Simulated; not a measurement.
## In2O3 (R-3c): O_i (4-fold void), q = −2

Aim: the structure, spin and electronic states of O_i (4-fold void) in In2O3 (R-3c) with charge −2. The model is a cell of 80 host atoms with 1 O put in.

Calculated with an electronic-structure code; plane-wave PAW DFT, r2SCAN; relaxation and single points of a defect supercell at fixed charge in a uniform background.

## Step 1: The starting structure

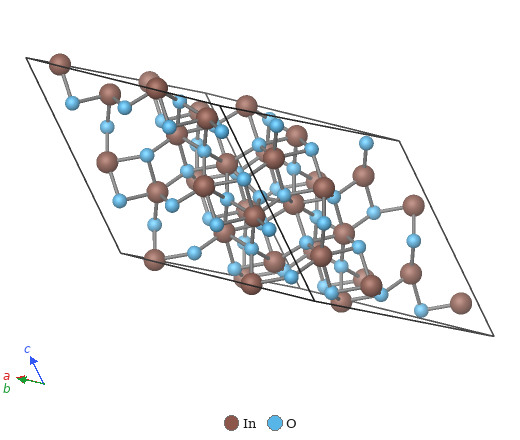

The cell as given, from a free direction (indium brown, oxygen blue). Some periodic images of atoms are drawn too.

The cell holds 81 atoms: 32 In and 49 O. Its edges and angles: a = 11.607 Å, b = 11.607 Å, c = 11.607 Å, α = 56.7°, β = 56.7°, γ = 56.7°. It derives from In2O3 (space group R-3c). Nearest the centre at fractional (0.233, 0.310, 0.176): O81 at 0.00 Å, O9 at 1.93 Å, O5 at 1.93 Å, O6 at 1.93 Å, In3 at 1.93 Å, In1 at 2.49 Å, In24 at 2.53 Å, In12 at 2.69 Å. The cell carries charge −2.

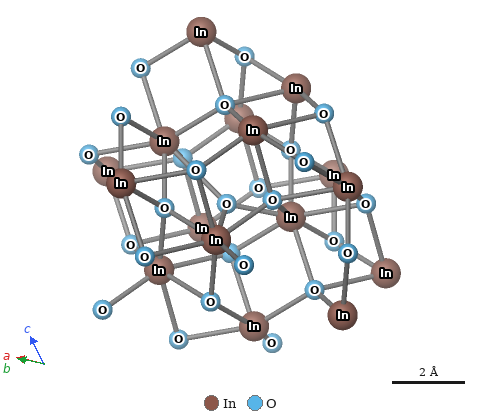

The atoms within 5 Å of the centre.

Screening for the image-charge correction: ε∞ = (5.22, 5.22, 4.98), ε0 = (12.14, 12.14, 15.15), computed on the host (DFPT, PBEsol, on the r2SCAN cell), and a cell off the functional's own equilibrium shifts the ionic part.

The cell's shortest repeat is 11.0 Å.

The total moment is held at 2 μB.

## Step 2: Relaxation, r2SCAN

Each atom starts 0.05 Å or so off its site in a random direction. Forces are taken at one point at (¼, ¼, ¼). The cell holds 2 electrons more than the neutral one, with a uniform background that keeps it neutral on the whole. The moment is locked at 2 μB to get this spin state; other moments, where tried, are runs of their own.

File qm2_M2.relax/input.yaml:

```yaml
crystal:
  lattice:
    - [5.50869548, 3.18044685, 9.70899349]
    - [-5.50869548, 3.18044685, 9.70899349]
    - [0.0, -6.36089361, 9.70899352]
  atoms:
    - { symbol: In, position: [0.32146711, 0.32146711, 0.32146711] }
    - { symbol: In, position: [0.42853289, 0.42853289, 0.42853289] }
    - { symbol: In, position: [0.17853289, 0.17853289, 0.17853289] }
    - { symbol: In, position: [0.07146711, 0.07146711, 0.07146711] }
    - { symbol: O, position: [0.02329444, 0.375, 0.22670556] }
    - { symbol: O, position: [0.375, 0.22670556, 0.02329444] }
    - { symbol: O, position: [0.22670556, 0.02329444, 0.375] }
    - { symbol: O, position: [0.47670556, 0.125, 0.27329444] }
    - { symbol: O, position: [0.27329444, 0.47670556, 0.125] }
    - { symbol: O, position: [0.125, 0.27329444, 0.47670556] }
    - { symbol: In, position: [0.32146711, 0.32146711, 0.82146711] }
    - { symbol: In, position: [0.42853289, 0.42853289, 0.92853289] }
    - { symbol: In, position: [0.17853289, 0.17853289, 0.67853289] }
    - { symbol: In, position: [0.07146711, 0.07146711, 0.57146711] }
    - { symbol: O, position: [0.02329444, 0.375, 0.72670556] }
    - { symbol: O, position: [0.375, 0.22670556, 0.52329444] }
    - { symbol: O, position: [0.22670556, 0.02329444, 0.875] }
    - { symbol: O, position: [0.47670556, 0.125, 0.77329444] }
    - { symbol: O, position: [0.27329444, 0.47670556, 0.625] }
    - { symbol: O, position: [0.125, 0.27329444, 0.97670556] }
    - { symbol: In, position: [0.32146711, 0.82146711, 0.32146711] }
    - { symbol: In, position: [0.42853289, 0.92853289, 0.42853289] }
    - { symbol: In, position: [0.17853289, 0.67853289, 0.17853289] }
    - { symbol: In, position: [0.07146711, 0.57146711, 0.07146711] }
    - { symbol: O, position: [0.02329444, 0.875, 0.22670556] }
    - { symbol: O, position: [0.375, 0.72670556, 0.02329444] }
    - { symbol: O, position: [0.22670556, 0.52329444, 0.375] }
    - { symbol: O, position: [0.47670556, 0.625, 0.27329444] }
    - { symbol: O, position: [0.27329444, 0.97670556, 0.125] }
    - { symbol: O, position: [0.125, 0.77329444, 0.47670556] }
    - { symbol: In, position: [0.32146711, 0.82146711, 0.82146711] }
    - { symbol: In, position: [0.42853289, 0.92853289, 0.92853289] }
    - { symbol: In, position: [0.17853289, 0.67853289, 0.67853289] }
    - { symbol: In, position: [0.07146711, 0.57146711, 0.57146711] }
    - { symbol: O, position: [0.02329444, 0.875, 0.72670556] }
    - { symbol: O, position: [0.375, 0.72670556, 0.52329444] }
    - { symbol: O, position: [0.22670556, 0.52329444, 0.875] }
    - { symbol: O, position: [0.47670556, 0.625, 0.77329444] }
    - { symbol: O, position: [0.27329444, 0.97670556, 0.625] }
    - { symbol: O, position: [0.125, 0.77329444, 0.97670556] }
    - { symbol: In, position: [0.82146711, 0.32146711, 0.32146711] }
    - { symbol: In, position: [0.92853289, 0.42853289, 0.42853289] }
    - { symbol: In, position: [0.67853289, 0.17853289, 0.17853289] }
    - { symbol: In, position: [0.57146711, 0.07146711, 0.07146711] }
    - { symbol: O, position: [0.52329444, 0.375, 0.22670556] }
    - { symbol: O, position: [0.875, 0.22670556, 0.02329444] }
    - { symbol: O, position: [0.72670556, 0.02329444, 0.375] }
    - { symbol: O, position: [0.97670556, 0.125, 0.27329444] }
    - { symbol: O, position: [0.77329444, 0.47670556, 0.125] }
    - { symbol: O, position: [0.625, 0.27329444, 0.47670556] }
    - { symbol: In, position: [0.82146711, 0.32146711, 0.82146711] }
    - { symbol: In, position: [0.92853289, 0.42853289, 0.92853289] }
    - { symbol: In, position: [0.67853289, 0.17853289, 0.67853289] }
    - { symbol: In, position: [0.57146711, 0.07146711, 0.57146711] }
    - { symbol: O, position: [0.52329444, 0.375, 0.72670556] }
    - { symbol: O, position: [0.875, 0.22670556, 0.52329444] }
    - { symbol: O, position: [0.72670556, 0.02329444, 0.875] }
    - { symbol: O, position: [0.97670556, 0.125, 0.77329444] }
    - { symbol: O, position: [0.77329444, 0.47670556, 0.625] }
    - { symbol: O, position: [0.625, 0.27329444, 0.97670556] }
    - { symbol: In, position: [0.82146711, 0.82146711, 0.32146711] }
    - { symbol: In, position: [0.92853289, 0.92853289, 0.42853289] }
    - { symbol: In, position: [0.67853289, 0.67853289, 0.17853289] }
    - { symbol: In, position: [0.57146711, 0.57146711, 0.07146711] }
    - { symbol: O, position: [0.52329444, 0.875, 0.22670556] }
    - { symbol: O, position: [0.875, 0.72670556, 0.02329444] }
    - { symbol: O, position: [0.72670556, 0.52329444, 0.375] }
    - { symbol: O, position: [0.97670556, 0.625, 0.27329444] }
    - { symbol: O, position: [0.77329444, 0.97670556, 0.125] }
    - { symbol: O, position: [0.625, 0.77329444, 0.47670556] }
    - { symbol: In, position: [0.82146711, 0.82146711, 0.82146711] }
    - { symbol: In, position: [0.92853289, 0.92853289, 0.92853289] }
    - { symbol: In, position: [0.67853289, 0.67853289, 0.67853289] }
    - { symbol: In, position: [0.57146711, 0.57146711, 0.57146711] }
    - { symbol: O, position: [0.52329444, 0.875, 0.72670556] }
    - { symbol: O, position: [0.875, 0.72670556, 0.52329444] }
    - { symbol: O, position: [0.72670556, 0.52329444, 0.875] }
    - { symbol: O, position: [0.97670556, 0.625, 0.77329444] }
    - { symbol: O, position: [0.77329444, 0.97670556, 0.625] }
    - { symbol: O, position: [0.625, 0.77329444, 0.97670556] }
    - { symbol: O, position: [0.232823, 0.310221, 0.176441] }
  host:
    repeats: [2, 2, 2]
    atoms:
      - { symbol: In, position: [0.64293421, 0.64293421, 0.64293421] }
      - { symbol: In, position: [0.85706579, 0.85706579, 0.85706579] }
      # ... 8 more atoms of the perfect host
total_charge: -2
basis:
  ecutwfc: 500
  xc_grid: 2
hamiltonian:
  xc: r2scan
  pseudopotentials: { kind: paw, paw: { folder: soft_1 } }
kpoints:
  mp_grid: { grid: [1, 1, 1], shift: [0.25, 0.25, 0.25] }
magnetization:
  spin_polarized: true
  initial_magnetization: 2
  spin_locking: { lock_magnetization: hard }
scf:
  occupations: { method: fixed }
  max_iter: 100
output:
  forces: true
  charged_corrections:
    epsilon: [5.22, 5.22, 4.98]
    static_epsilon: [12.14, 12.14, 15.15]
    defect_position: [0.232823, 0.310221, 0.176441]
relax:
  f_tol: 0.02
  max_steps: 80
  random_displacement: { amplitude: 0.05, seed: 6132 }
checkpoint:
  write: "../qm2_M2.relax.run"
  compress: false
  write_wavefunctions: true
  write_every: 100000
```

Started as:

```
dft run input.yaml --threads 10 --pin off --max-ram 37683MiB --backend cuda --events-out ev --progress --plain --runs-dir out
```

Numbers of over 12 decimals in the logs are rounded to 6 here.

Output:

```text
[... repeated set-up lines and file paths are left out, and long positions are rounded to six places ...]
Warning: This run holds its total moment fixed (magnetization.spin_locking.lock_magnetization: hard) and mixes its density by anderson or broyden (scf.mixing.algorithm, typed or taken by auto). [...]
Engine: dft, x86_64-unknown-linux-gnu
Pseudopotentials: kind: paw
Pseudopotential: In, paw, valence charge 13, recommended cutoff 500 eV (meta_gga), soft_1/In.paw
Pseudopotential: O, paw, valence charge 6, recommended cutoff 500 eV (meta_gga), soft_1/O.paw
Functional definition: r2SCAN
  parameter k0 = 0.174
  parameter k1 = 0.065
  parameter a1 = 4.9479
  exchange = r2scan_x(k0 = k0, k1 = k1, a1 = a1)
  correlation = r2scan_c
device memory: the entry about to start is reckoned to put 8.9 GiB on a device that reports 78.6 GiB free
GPU FFT provider: cuFFT
GPU libraries: cuBLAS 13.8.2, cuFFT 12.4.0, cuSOLVER 12.3.4
Crystal: 81 atoms, lattice volume = 1020.616 Å³
Basis set: ecut = 500 eV, 25859 PW (Γ), exchange–correlation on 180×180×180 points (8 copies of the dense FFT grid, shifted against one another)
Bands: 438, of which v1, the nominal top of the filled ones, is band 356 counted from 1 (355 counted from 0)
Symmetry: 1 space group operations
k-points: 1
Non-local potential: In, projectors of the file, l = 0: 2, l = 1: 2, l = 2: 2, l = 3: 1
Non-local potential: O, projectors of the file, l = 0: 2, l = 1: 2, l = 2: 1
PAW form: soft (Blöchl's): semilocal exchange-correlation on the pseudo side does not see the compensation charge
PAW frozen core: In, regenerated for the run's functional (the file was generated under x = pbe(κ = 0.804, μ = 0.219515), c = pbe(β = 0.066725))
PAW frozen core: O, regenerated for the run's functional (the file was generated under x = pbe(κ = 0.804, μ = 0.219515), c = pbe(β = 0.066725))
PAW one-centre angular grid: In, 590 points (default); XC on 160 Gauss nodes
PAW one-centre angular grid: O, 302 points (default); XC on 160 Gauss nodes
Initial density: superposition of atomic densities (chi_scale 0.1, normalization cell, long waves kept (reshape's long-wave potential 0.27 eV rms))
Starting moments: Σ|m| = 2 μB on 81 of 81 sites
Initial wavefunctions: pseudopotential atomic-orbital guess
GPU buffer pool allocated for 729000 grid points (all kernels)
GPU transforms: local potential and band sums: pruned to the plane-wave sphere, on 90×90×90
Functional: x = r2scan, c = r2scan; τ floored in thin density (d = 2e-4 eV/Å³)
SCF iter   1: F=—  HF=-207434.190684 eV  |F-HF|=—  |Δ(HF+E_count)|=         —  Δρ=4.10e-2 (↑3.58e-2 ↓4.10e-2)  dr2=5.62e1  dr2_τ=1.06e0  dr2_m=4.19e-1  M=2.000 μB ∫|m|=2.006 μB  β_m=1.20  ethr=3.10e-3  ⟨swp⟩=5.0  Hψ=2538  notcnv=0  defer=154
preconditioner: auto → Resta (q_TF=auto, 2.569 Å⁻¹)  ε∞=4.0  [insulator: Δε(μ)=0.389 eV  Ē_g=17.800 eV  n_scr=294 (ndim 8)  ℏωp=31.0 eV  f_vac=0.000  ε∞_Penn≈4.0]
spin=Collinear: Resta preconditioning applied to the charge; magnetization (m = ρ↑ − ρ↓) channel mixes plain (no charge-response kernel on spin).
SCF iter   2: F=—  HF=-207431.592350 eV  |F-HF|=—  |Δ(HF+E_count)|=    2.60e0  Δρ=2.78e-2 (↑2.78e-2 ↓2.50e-2)  dr2=1.79e1  dr2_τ=2.84e-1  dr2_m=5.86e-1  M=2.000 μB ∫|m|=2.154 μB  β_m=1.20  ethr=3.10e-3  ⟨swp⟩=2.5  Hψ=1672  notcnv=0  defer=158  κ⁻¹=1.0e0(r=1)
SCF iter   3: F=—  HF=-207431.033350 eV  |F-HF|=—  |Δ(HF+E_count)|=   5.59e-1  Δρ=1.73e-2 (↑1.72e-2 ↓1.73e-2)  dr2=8.26e0  dr2_τ=7.61e-2  dr2_m=2.33e-2  M=2.000 μB ∫|m|=2.226 μB  β_m=1.20  ethr=2.51e-3  ⟨swp⟩=2.5  Hψ=1673  notcnv=0  defer=157  κ⁻¹=1.0e-1(r=2)
SCF iter   4: F=—  HF=-207430.669293 eV  |F-HF|=—  |Δ(HF+E_count)|=   3.64e-1  Δρ=6.89e-3 (↑6.89e-3 ↓6.06e-3)  dr2=9.41e-1  dr2_τ=2.43e-2  dr2_m=6.83e-2  M=2.000 μB ∫|m|=2.250 μB  β_m=1.20  ethr=1.16e-3  ⟨swp⟩=2.5  Hψ=1557  notcnv=0  defer=158  κ⁻¹=1.5e-2(r=3)
SCF iter   5: F=—  HF=-207430.905078 eV  |F-HF|=—  |Δ(HF+E_count)|=   2.36e-1  Δρ=3.03e-3 (↑2.94e-3 ↓3.03e-3)  dr2=1.97e-1  dr2_τ=4.75e-3  dr2_m=2.82e-3  M=2.000 μB ∫|m|=2.194 μB  β_m=1.20  ethr=1.32e-4  ⟨swp⟩=3.0  Hψ=1442  notcnv=0  defer=160  κ⁻¹=3.9e-3(r=4)
SCF iter   6: F=—  HF=-207430.955728 eV  |F-HF|=—  |Δ(HF+E_count)|=   5.07e-2  Δρ=1.57e-3 (↑1.57e-3 ↓1.47e-3)  dr2=5.64e-2  dr2_τ=1.18e-3  dr2_m=1.35e-3  M=2.000 μB ∫|m|=2.199 μB  β_m=1.20  ethr=2.77e-5  ⟨swp⟩=2.5  Hψ=1670  notcnv=0  defer=160  κ⁻¹=8.4e-4(r=5)
SCF iter   7: F=—  HF=-207430.984249 eV  |F-HF|=—  |Δ(HF+E_count)|=   2.85e-2  Δρ=6.76e-4 (↑6.42e-4 ↓6.76e-4)  dr2=1.24e-2  dr2_τ=1.99e-4  dr2_m=1.62e-4  M=2.000 μB ∫|m|=2.201 μB  β_m=1.20  ethr=7.92e-6  ⟨swp⟩=2.5  Hψ=1440  notcnv=0  defer=160  κ⁻¹=1.6e-4(r=6)
SCF iter   8: F=—  HF=-207430.991909 eV  |F-HF|=—  |Δ(HF+E_count)|=   7.66e-3  Δρ=3.07e-4 (↑3.04e-4 ↓3.07e-4)  dr2=2.39e-3  dr2_τ=3.86e-5  dr2_m=4.34e-5  M=2.000 μB ∫|m|=2.200 μB  β_m=1.20  ethr=1.74e-6  ⟨swp⟩=2.0  Hψ=1438  notcnv=0  defer=160  κ⁻¹=4.4e-5(r=7)
SCF iter   9: F=—  HF=-207430.990109 eV  |F-HF|=—  |Δ(HF+E_count)|=   1.80e-3  Δρ=1.75e-4 (↑1.67e-4 ↓1.75e-4)  dr2=8.03e-4  dr2_τ=1.26e-5  dr2_m=7.25e-6  M=2.000 μB ∫|m|=2.200 μB  β_m=1.20  ethr=3.36e-7  ⟨swp⟩=2.0  Hψ=1435  notcnv=0  defer=154  κ⁻¹=7.9e-6(r=8)
[...]
relax step  17: F+E_penalty+E_count = -207435.58810050 eV  Δ(F+E_penalty+E_count) = -7.971e-3 eV  max|allowed force component| = 2.108e-1 eV/Å  Δτ_max = 0.1252 Å  (9 SCF iters, dr2 threshold 4.32e-6 eV, accepted)
relax step  18: F+E_penalty+E_count = -207435.60151539 eV  Δ(F+E_penalty+E_count) = -1.341e-2 eV  max|allowed force component| = 3.584e-2 eV/Å  Δτ_max = 0.0428 Å  (8 SCF iters, dr2 threshold 3.64e-6 eV, accepted)
[...]
relax step  19: F+E_penalty+E_count = -207435.60192137 eV  Δ(F+E_penalty+E_count) = -4.060e-4 eV  max|allowed force component| = 8.445e-3 eV/Å  Δτ_max = 0.0051 Å  (8 SCF iters, accepted)
NSCF: frozen V_eff on 1 k-points
the band table was solved once a step of the walk had ended and its energy, with any forces and stress, was formed, with the checks that follow a solve (4236 applications of the Hamiltonian). They found nothing against the state; [...]
iter 1 solved again at ethr=3.62e-12 eV; its pass at ethr=3.10e-3 eV (dr2=2.57e-8 eV) is discarded
SCF iter   1: F=—  HF=-207435.601921 eV  |F-HF|=—  |Δ(HF+E_count)|=         —  Δρ=1.26e-6 (↑1.14e-6 ↓1.26e-6)  dr2=2.41e-8  dr2_τ=8.09e-10  dr2_m=7.14e-10  M=2.000 μB ∫|m|=2.177 μB  β_m=1.20  ethr=3.62e-12  ⟨swp⟩=2.0  Hψ=3144  notcnv=0
SCF iter   2: F=-207435.601921 eV  HF=-207435.601921 eV  |F-HF|=3.13e-8  |Δ(HF+E_count)|=   3.12e-8  Δρ=8.56e-7 (↑8.52e-7 ↓8.56e-7)  dr2=1.30e-8  dr2_τ=3.29e-10  dr2_m=1.87e-11  M=2.000 μB ∫|m|=2.177 μB  ethr=3.39e-12  ⟨swp⟩=2.5  Hψ=1597  notcnv=0
SCF 20 converged in 2 iterations: F = -207435.601921 eV  dr2 = 1.30e-8
NSCF: frozen V_eff on 1 k-points
the band table was solved once a step of the walk had ended and its energy, with any forces and stress, was formed, with the checks that follow a solve (3096 applications of the Hamiltonian). They found nothing against the state; [...]
SCF converged after 2 iterations
Stability not checked: this state was not tested for a lower state beside it, because the mixer in use, unlike msr1, does not test its closes by its own steps (another_mixer; see scf.mixing.algorithm and scf.lower_state_search)
Magnetization: 2.0000 μB (357.0000 up, 355.0000 down)
Absolute magnetization: 2.1542 μB (∫|ρ↑−ρ↓|, with the PAW one-centre terms)
Spin contamination: 0.0104 ħ² per cell (⟨S²⟩ above its minimum at these occupations)
Per-site moments (μB) at R_I (Å): [(0.00180709, 0.884883), (0.00416223, 0.874361), (0.0051027, 0.880941), [... 78 left out ...]
Free energy (F): -207435.601921 eV
Harris-Foulkes:  -207435.601921 eV  (|F-HF|=3.13e-8)
Internal energy: -207435.601921 eV  (E = F + TS)
E sigma→0 (E₀):  -207435.601921 eV
Fermi energy:    10.823670 (↑ 10.823670, ↓ 9.049394) eV
--- Per-component energies (eV) ---
  E_band       = -133.440786
  E_kinetic    = 15411.872174
  E_local      = -45057.974669  (includes V_loc(G=0)·N_el)
  E_nonlocal   = 13119.886434
  E_hartree    = 17741.484115
  E_xc         = -7659.213955
  E_vxc        = -7985.189514  (∫ρ·V_xc dr)
  E_paw        = -143780.521252  (= ΣΔE_a)
  E_vpaw       = -11619.168700  (= ΣTr[D̂ρ^β])
  E_aug_tail   = 0.009502  (compensation charges beyond the density's cutoff)
  E_vtau       = 514.154202  (kinetic-family band-sum trace: ∫τ·v_τ [+ j·A + Jᵃ·Aᵃ] dr)
  E_ewald      = -57240.476742
  E_core_change = 29.332471  (= ΣΔE_core)
  E_smearing   = -0.000000  (= −TS)
  E_closure    = 0.000000  (closes the sum)
  E_deformation_potential = -35.557141  (in the stress; not in F)
  Σ components = -207435.601921   (vs F -207435.601921, Δ=0.00e0)
--- Forces (eV/Å), atoms counted from 1 ---
  atom   1  In     0.00472964    -0.00623799     0.00360484
  atom   2  In     0.00098308     0.00144476     0.00035868
  atom   3  In     0.00144610     0.00122781     0.00143563
  [... 1 atom left out ...]
  atom   5  O     -0.00225748    -0.00079593    -0.00220153
  atom   6  O      0.00155639    -0.00056656    -0.00347242
  [... 1 atom left out ...]
  atom   8  O     -0.00012998    -0.00024597    -0.00154171
  atom   9  O      0.00029894     0.00791515     0.00455894
  atom  10  O      0.00077162     0.00168439     0.00062219
  [... 1 atom left out ...]
  atom  12  In     0.00393040     0.00582679    -0.00352790
  [... 11 atoms left out ...]
  atom  24  In    -0.00390332     0.00044038     0.00029622
  [... 56 atoms left out ...]
  atom  81  O     -0.00149877    -0.00844018    -0.00370248
  max |Σ_I F_I| component: 8.60e-4 eV/Å
--- Charged-cell corrections in eV (Makov–Payne, q = -2.000 e, ε = [12.140, 12.140, 15.150]) ---
  F (periodic)     = -207435.601921  (uncorrected; the corrections below are reported, never added to it)
  E_corr1          = +0.631998  (monopole, q²α_M/2ε̄L, of the cell on which ε is isotropic)
  F Makov-Payne    = -207434.969923  (F + E_corr1; no measured alignment; for a localised charge, not one spread in a band: unchecked)
  no potential alignment in this run, which stands beside a crystal: run the host's input off dft write-host-input, and read the two finished runs by dft place-levels (neither reads a slab, a wire or a sheet, whose cell leaves a vacuum)
--- Band table (eV) ---
  k-point 0 ↑: bands = ["-10.0961", "-9.8055", "-9.6239", "-9.5541", [... 430 left out ...] "19.9637", "20.0137", "20.0842", "20.1203"]
  k-point 0 ↓: bands = ["-9.9080", "-9.6238", "-9.5513", "-9.4963", [... 430 left out ...] "20.0016", "20.0537", "20.1324", "20.1652"]
--- Relaxed structure (19 steps of the walk, 18 accepted, 0 SCFs on fresh bases) ---
  F+E_penalty+E_count = -207435.60192137 eV   max|allowed force component| = 8.445e-3 eV/Å
  atoms:
    - { symbol: In, position: [0.323164, 0.323529, 0.316212] }
    - { symbol: In, position: [0.426894, 0.427185, 0.430614] }
    - { symbol: In, position: [0.180137, 0.188083, 0.176305] }
    [... 1 atom left out ...]
    - { symbol: O, position: [0.000743, 0.377257, 0.227591] }
    - { symbol: O, position: [0.386371, 0.210069, 0.010228] }
    [... 1 atom left out ...]
    - { symbol: O, position: [0.480081, 0.121406, 0.273814] }
    - { symbol: O, position: [0.360741, 0.510301, 0.091738] }
    - { symbol: O, position: [0.122385, 0.272286, 0.480366] }
    [... 1 atom left out ...]
    - { symbol: In, position: [0.424059, 0.424352, 0.934185] }
    [... 11 atoms left out ...]
    - { symbol: In, position: [0.065330, 0.568326, 0.072780] }
    [... 56 atoms left out ...]
    - { symbol: O, position: [0.237311, 0.386638, 0.158669] }
```

Elapsed: 33 s, on 1 × NVIDIA H100 80GB HBM3 with 10 threads of AMD EPYC 7R13 (Zen 3), shared host; peak memory 3 GiB.

(Continued in part 2 of 2.)

[Logs are printed without paths, hosts, clocks, repeated set-up lines and the standing remarks that a program may print on its own settings, such as how far it seeks lower states.]

[Hosts, paths, dates, database ids (printed as entryN), source tags and the programs' standing remarks are cut or masked in the printed files.]

[A defect's name tells the site on which it was built; relaxed atoms can leave that site.]

[For some hosts the program warned that the k-mesh of the response run may be too coarse for force constants and the static dielectric constant; such warnings are not shown here.]
